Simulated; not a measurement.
# The vacancy V_Al in Al2O3 (R-3c) at charge +1, part 2 of 2

Wanted: the geometry of V_Al at charge +1 in Al2O3 (R-3c), and the states that it brings. We take a cell of 80 host atoms with 1 Al taken out.

Plane-wave PAW DFT, PBEsol; relaxation and single points of a defect supercell at fixed charge in a uniform background.

So far: The structure; Geometry, PBEsol.

## Step 2: Geometry, PBEsol (continued)

Level of this step: plane-wave PAW DFT, PBEsol; relaxation of all atoms of a defect supercell at fixed charge in a uniform background.

Relaxation path:

```
step  energy less that of the first step (eV)  largest force component (eV/Å)
   1                                   0.0000                          1.7751
   2                                  -1.7044                          0.9544
   3                                  -2.6680                          0.2156
   4                                  -2.6217                          0.5089
   5                                  -2.6995                          0.1163
   6                                  -2.6750                          0.2565
   7                                  -2.7064                          0.0613
   8                                  -2.7077                          0.0166
   9                                  -2.7077                          0.0164
  10                                  -2.7079                          0.0097
```

Relaxation steps 4, 6 were tried and not accepted.

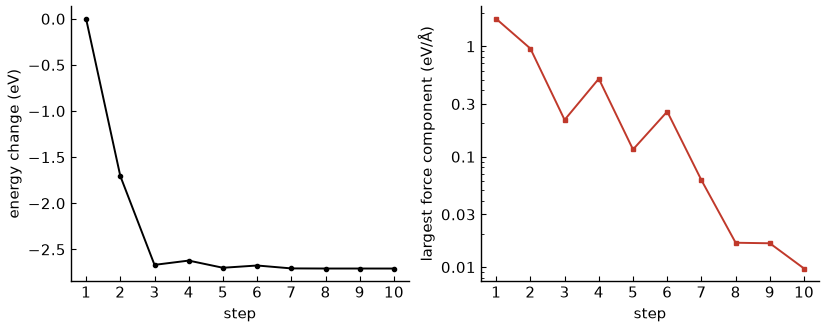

Energy and largest force along the relaxation.

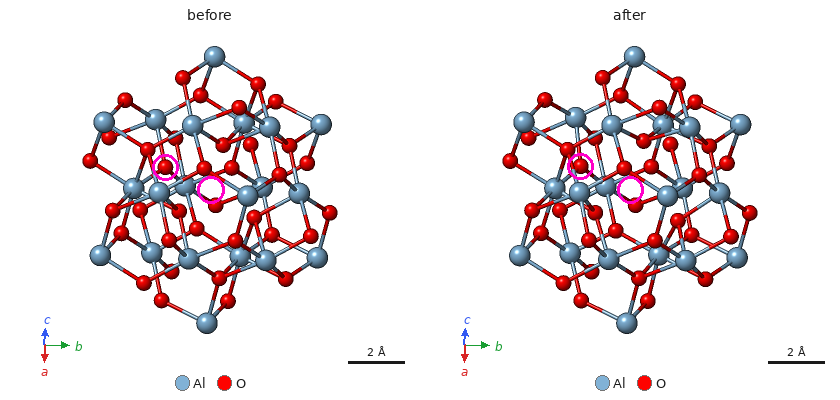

Before and after: the atoms that start within 5 Å of the centre. O17, which moves most, is ringed if it is among them. A ring with no atom in it marks the empty centre.

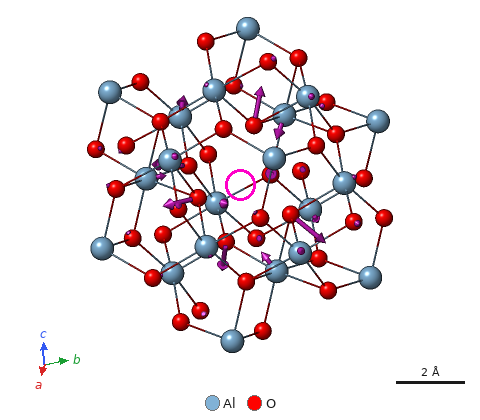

Displacements in the relaxation from the typed sites near the centre, exaggerated, the mean shift taken out; the longest in the cell stands for 0.20 Å. A ring marks the centre wherever it is empty.

The atoms that moved most (Å, from the sites as typed, ahead of the random displacement, the mean shift of all atoms taken out):

```
atom      dx      dy      dz  length
 O17   0.081  -0.080  -0.167   0.202
 O25  -0.067   0.162   0.031   0.178
 O46   0.015   0.085  -0.152   0.174
 O48   0.153  -0.026   0.027   0.158
 O19  -0.088  -0.123   0.028   0.153
 O24  -0.050  -0.014  -0.130   0.140
Al32   0.062   0.060   0.010   0.087
Al13  -0.049  -0.056  -0.026   0.079
```

The largest force component ends at 0.0097 eV/Å, within the tolerance of 0.02 eV/Å. The energy fell by 2.71 eV, counted from the randomly displaced start.

Neighbours of the ideal centre at the end:

```csv
atom,distance (Å)
O19,2.010
O48,2.012
O25,2.030
O24,2.100
O46,2.136
O17,2.170
Al1,2.603
Al32,2.716
Al62,2.728
Al52,2.752
```

## Step 3: Single point

The relaxed structure is kept and the sampling changed to a 2×2×2 shifted mesh. This run also reports how far each state near the gap is spread, and the spin density at the nuclei.

The sampling is now a 2×2×2 shifted mesh.

File qp1_M2.point/input.yaml:

```yaml
crystal:
  checkpoint: "../qp1_M2.relax.run"
  host: checkpoint
total_charge: 1
basis:
  ecutwfc: 420
  xc_grid: 2
hamiltonian:
  xc: pbesol
kpoints:
  mp_grid: { grid: [2, 2, 2], shift: [0.5, 0.5, 0.5] }
magnetization:
  spin_polarized: true
  initial_magnetization: 2
  spin_locking: { lock_magnetization: hard }
scf:
  occupations: { method: fermi_dirac, width: 0.01 }
  max_iter: 60
output:
  forces: true
  eigenvalues: true
  charged_corrections:
    epsilon: [3.3, 3.3, 3.26]
    static_epsilon: [9.72, 9.72, 11.81]
    defect_position: [0.426048, 0.426048, 0.426048]
  eigenstates: { localisation: true }
  populations: true
  efg: {}
checkpoint:
  read: "../qp1_M2.relax.run"
  write: "../qp1_M2.point.run"
  compress: false
  write_wavefunctions: false
  write_every: 100000
```

On the command line:

```console
dft run input.yaml --threads 8 --pin off --max-ram 22609MiB --backend cpu --events-out ev --progress --plain --runs-dir out
```

Numbers of over 12 decimals in the logs are rounded to 6 here.

The log of the run:

```text
[...]
crystal.checkpoint: the structure is that of <dir>, a `relax` run, at its step 10: its result, under pbesol at a charge of 1 e; 79 atoms read, 0 with a starting moment; crystal.structure_sha256 for this input is
[...]
Crystal: 79 atoms, lattice volume = 684.980 Å³
Basis set: ecut = 420 eV, 13367 PW (Γ), exchange–correlation on 144×144×144 points (8 copies of the dense FFT grid, shifted against one another)
Bands: 270, of which v1, the nominal top of the filled ones, is band 190 counted from 1 (189 counted from 0)
Symmetry: 1 space group operations
[...]
k-points: 4 of 8 (time reversal used)
[...]
Stability of the state it starts from, as read at its close in the collinear treatment: not read negative (Ritz values of 1 − χ₀K, real part plus size of imaginary part, from 1.0 to 1.2, by its mixing steps under no symmetry); [...]
Starting moments: Σ|m| = 2 μB on 79 of 79 sites; this step starts from the density that it was given
[...]
iter 1 solved again at ethr=2.00e-5 eV; its pass at ethr=3.10e-3 eV (dr2=7.58e-2 eV) is discarded
[...]
SCF iter  17: F=-43301.187486 eV  HF=-43301.187486 eV  |F-HF|=1.23e-8  |Δ(HF+E_count)|=   1.96e-9  Δρ=1.44e-6 (↑3.72e-7 ↓1.44e-6)  dr2=1.61e-8  dr2_m=4.06e-9  M=2.000 μB ∫|m|=3.702 μB  ethr=7.14e-12  ⟨swp⟩=2.1  Hψ=3714  notcnv=0
SCF 1 converged in 17 iterations: F = -43301.187486 eV  dr2 = 1.61e-8
[...]
SCF converged after 17 iterations
[...]
Magnetization: 2.0000 μB (191.0000 up, 189.0000 down)
Absolute magnetization: 3.7125 μB (∫|ρ↑−ρ↓|, with the PAW one-centre terms)
[...]
Per-site moments (μB) at R_I (Å): [(-0.000292074, 0.779126), (-0.000128725, 0.768057), (0.000123259, 0.765250), [... 76 left out ...]
Free energy (F): -43301.187486 eV
[...]
Internal energy: -43301.182715 eV  (E = F + TS)
E sigma→0 (E₀):  -43301.185101 eV
Entropy (-TS):   -0.004771 eV (-0.060 meV/atom)
Fermi energy:    7.347902 (↑ 7.226868, ↓ 7.407040) eV
[...]
--- Forces (eV/Å), atoms counted from 1 ---
  atom   1  Al     0.00885878    -0.07143003     0.09063304
  atom   2  Al    -0.02092652    -0.00757682    -0.04470312
  [... 14 atoms left out ...]
  atom  17  O      0.01927479    -0.03210880    -0.01858320
  [... 1 atom left out ...]
  atom  19  O     -0.06198064    -0.01192506    -0.04534487
  [... 4 atoms left out ...]
  atom  24  O     -0.12313212    -0.01631538     0.06058803
  atom  25  O     -0.01408418    -0.00206437    -0.06872547
  [... 6 atoms left out ...]
  atom  32  Al     0.03470464    -0.02246064    -0.06006182
  [... 13 atoms left out ...]
  atom  46  O      0.12829038    -0.04239280     0.07471633
  [... 1 atom left out ...]
  atom  48  O      0.02323229     0.02755691    -0.04726115
  [... 3 atoms left out ...]
  atom  52  Al     0.02802840     0.00427956    -0.00175954
  [... 9 atoms left out ...]
  atom  62  Al     0.00132855     0.03956006    -0.04996161
  [... 17 atoms left out ...]
  max |Σ_I F_I| component: 1.68e-5 eV/Å
--- PAW observables at the nuclei: V_zz in 10²¹ V/m², potentials from the cell's mean, atoms counted from 1 ---
  atom   1  Al V_zz =    +0.630187   η = 0.4171   by run symmetry: allowed
            electrostatic potential = -1231.330076 V   contact ρ = 10036.671919 e/Å³   contact ρ_s (e/Å³): all electrons -0.021217, valence -0.021511
  [... 30 lines on atoms farther from the defect left out ...]
  atom  17  O  V_zz =    +9.502640   η = 0.3021   by run symmetry: allowed
[...]
atom  19  O  V_zz =    +8.228670   η = 0.4193   by run symmetry: allowed
[...]
atom  24  O  V_zz =    +2.669246   η = 0.5867   by run symmetry: allowed
[...]
atom  25  O  V_zz =    +9.811412   η = 0.4202   by run symmetry: allowed
[...]
atom  32  Al V_zz =    +0.370412   η = 0.9847   by run symmetry: allowed
[...]
atom  46  O  V_zz =    +4.141133   η = 0.6920   by run symmetry: allowed
[...]
atom  48  O  V_zz =    +7.688115   η = 0.4736   by run symmetry: allowed
[...]
atom  52  Al V_zz =    -0.576036   η = 0.8481   by run symmetry: allowed
[...]
atom  62  Al V_zz =    -0.403374   η = 0.6227   by run symmetry: allowed
[...]
F Makov-Payne    = n/a  (the rows are of the electrons' constant alone; dft place-levels tells what screens the charge)
[...]
--- Band table (eV; the first three rows and the last of 8) ---
[...]
[... further k-points left out ...]
--- Löwdin populations: 79 sites ---
  site symbol       q [e]    m [muB]
     0     Al      1.7260    -0.0019
     1     Al      1.7290    -0.0011
  [... 14 atoms left out ...]
    16      O      6.5538    -0.4943
  [... 1 atom left out ...]
    18      O      6.5983     0.4299
  [... 4 atoms left out ...]
    23      O      6.6497     0.2677
    24      O      6.5747     0.4972
  [... 6 atoms left out ...]
    31     Al      1.7173    -0.0123
  [... 13 atoms left out ...]
    45      O      6.6413     0.3408
  [... 1 atom left out ...]
    47      O      6.6016     0.4216
  [... 3 atoms left out ...]
    51     Al      1.7184     0.0013
  [... 9 atoms left out ...]
    61     Al      1.7146    -0.0157
  [... 17 atoms left out ...]
  spilling = 0.007906 (of n_electrons = 380.000000)
```

It took 2 min on 8 threads of Arm Neoverse V2, shared host; peak memory 6.4 GiB.

The column dr2 measures how far the density is from self-consistency, as an energy; F and HF (Harris–Foulkes) agree once it is small.

Under PBEsol at a 2×2×2 shifted mesh the largest force component on this structure is 0.15 eV/Å, so it isn't at rest in these settings.

States next to the filling edge at the first k-point, on the run's own zero (eigenstates.tsv). The participation number counts the atoms that a state is spread over, of 79; bands count from 0.

| spin | band | energy (eV) | occupation | participation | largest share on | share |
| --- | --- | --- | --- | --- | --- | --- |
| down | 183 | 6.984 | 1.00 | 36.9 | O34 | 0.05 |
| down | 184 | 6.995 | 1.00 | 40.0 | O45 | 0.05 |
| down | 185 | 7.058 | 1.00 | 42.7 | O25 | 0.05 |
| down | 186 | 7.091 | 1.00 | 36.1 | O19 | 0.06 |
| down | 187 | 7.130 | 1.00 | 34.3 | O48 | 0.09 |
| down | 188 | 7.386 | 0.89 | 9.6 | O46 | 0.21 |
| down | 189 | 7.457 | 0.01 | 7.2 | O46 | 0.27 |
| down | 190 | 7.673 | 0.00 | 7.3 | O25 | 0.23 |
| down | 191 | 7.695 | 0.00 | 8.9 | O48 | 0.20 |
| down | 192 | 13.701 | 0.00 | 77.9 | O36 | 0.02 |
| down | 193 | 15.165 | 0.00 | 77.5 | O14 | 0.02 |
| up | 185 | 6.945 | 1.00 | 33.8 | O35 | 0.07 |
| up | 186 | 6.955 | 1.00 | 39.8 | O69 | 0.05 |
| up | 187 | 6.983 | 1.00 | 35.1 | O46 | 0.07 |
| up | 188 | 7.015 | 1.00 | 30.8 | O24 | 0.11 |
| up | 189 | 7.120 | 1.00 | 43.5 | O48 | 0.05 |
| up | 190 | 7.148 | 1.00 | 45.2 | O47 | 0.04 |
| up | 191 | 7.334 | 0.00 | 4.4 | O17 | 0.44 |
| up | 192 | 13.681 | 0.00 | 78.0 | O67 | 0.02 |
| up | 193 | 15.147 | 0.00 | 77.6 | O47 | 0.02 |
| up | 194 | 16.169 | 0.00 | 65.7 | Al71 | 0.02 |
| up | 195 | 16.376 | 0.00 | 60.5 | O15 | 0.03 |

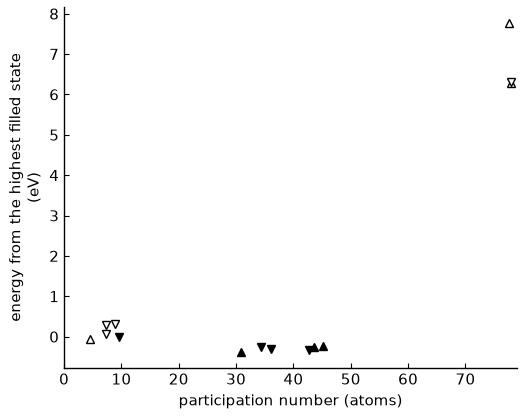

States next to the filling edge at the first k-point: energy against spread. Filled marks are occupied, open marks empty; triangles up and down are the spins.

Löwdin populations of the atoms near the centre, and their excess over far atoms of the same element, which can also hold differences between inequivalent host sites (the log counts sites from 0):

```
atom  distance from the centre (Å)  electrons  excess
 O19                          2.01      6.598  -0.163
 O48                          2.01      6.602  -0.160
 O25                          2.03      6.575  -0.187
 O24                          2.10      6.650  -0.112
 O46                          2.14      6.641  -0.120
 O17                          2.17      6.554  -0.208
 Al1                          2.60      1.726  -0.001
Al32                          2.72      1.717  -0.009
```

The largest moments in the atoms' spheres: O25 0.40, O17 -0.40, O19 0.34, O48 0.34, O46 0.27, O24 0.21 μB.

Contact couplings A = (2/3) μ0 ge μB gN μN ρs / (2S h), for each element's most abundant magnetic isotope:

```csv
atom,isotope,distance from the centre (Å),contact spin density (e/Å³),A (MHz)
Al62,27Al,2.73,-0.133,-11.5
O25,17O,2.03,0.249,-11.2
O19,17O,2.01,0.239,-10.8
Al32,27Al,2.72,-0.114,-9.9
O48,17O,2.01,0.219,-9.8
O17,17O,2.17,-0.211,9.5
Al13,27Al,3.57,0.106,9.1
Al63,27Al,3.53,-0.0967,-8.4
Al20,27Al,3.25,-0.0862,-7.4
Al53,27Al,3.52,-0.0859,-7.4
```

From the caveats of place-levels on the PBEsol run of this state at a 2×2×2 shifted mesh, each cut to its opening words:

- charge +1 (2 μB): it parts from the run at its places by a charge that spreads by about 2.4 Å along one vector (1.4 Å or more is wide), by its potential at epsilon [3.3, 3.3, [...]
- charge +1 (2 μB): a band-filling correction moves a carrier to the host's band edge, which changes its energy by -0.034 eV
- charge +1 (2 μB): its displacements don't fall off away from the defect: farther atoms stand 0.016 Å off the host's places
- charge +1 (2 μB): its moments are held at its close (magnetization.spin_locking), by a field of 0.050 eV a Bohr magneton, and its energy and levels are of the state that this [...]

## Step 4: Summary of results

```
charge                                                                 : +1
total moment                                                           : 2.00 μB, locked in the input
energy gained in the first finished relaxation of this state as set up : 2.71 eV, from the randomly displaced start
largest displacement from the ideal sites                              : 0.20 Å
atoms nearest to the centre                                            : O 2.01, O 2.01, O 2.03, O 2.10, O 2.14, O 2.17 Å
states at the filling edge                                             : filled in part
largest moment in an atom's sphere                                     : 0.40 μB on O25; 1 other comes within a tenth of that
```

In words: At charge +1 the cell relaxes by 2.71 eV from its start (a figure that depends in part on that start) in its first finished relaxation; after the last one (PBEsol) atoms stand up to 0.20 Å from the ideal sites. place-levels (PBEsol) holds charge +1 at 2 μB (lowest) and 0 μB (0.33 eV over the lowest), and puts (+1/0) at 0.00 eV (with band filling) above the valence top, with a gap of 6.03 eV. The energy fell by 2.708 eV from the randomly displaced start; against the sites as typed, O17 ends farthest off, by 0.20 Å, once the mean shift is taken out. Against a neutral run at the same places, place-levels reads the difference in charge as wide (2.37 Å where it is widest against the cell, wide from 1.36 Å); the carrier so read can be that of either run. Under PBEsol at a 2×2×2 shifted mesh, some levels at the filling edge are filled in part, under a smearing of 0.01 eV. Under PBEsol at a 2×2×2 shifted mesh, the place-levels run that reads this state adds a band-filling term of -0.03 eV, which it does where it finds carriers beyond a band edge of the host. Keep in mind: PBEsol makes the gap too small and tends to spread out bound carriers; force components of up to 0.15 eV/Å remain in a run at the final settings.

[Logs are printed without paths, hosts, clocks, repeated set-up lines and the standing remarks that a program may print on its own settings, such as how far it seeks lower states.]

[Hosts, paths, dates, database ids (printed as entryN), source tags and the programs' standing remarks are cut or masked in the printed files.]

[A defect's name tells the site on which it was built; relaxed atoms can leave that site.]

[For some hosts the program warned that the k-mesh of the response run may be too coarse for force constants and the static dielectric constant; such warnings are not shown here.]
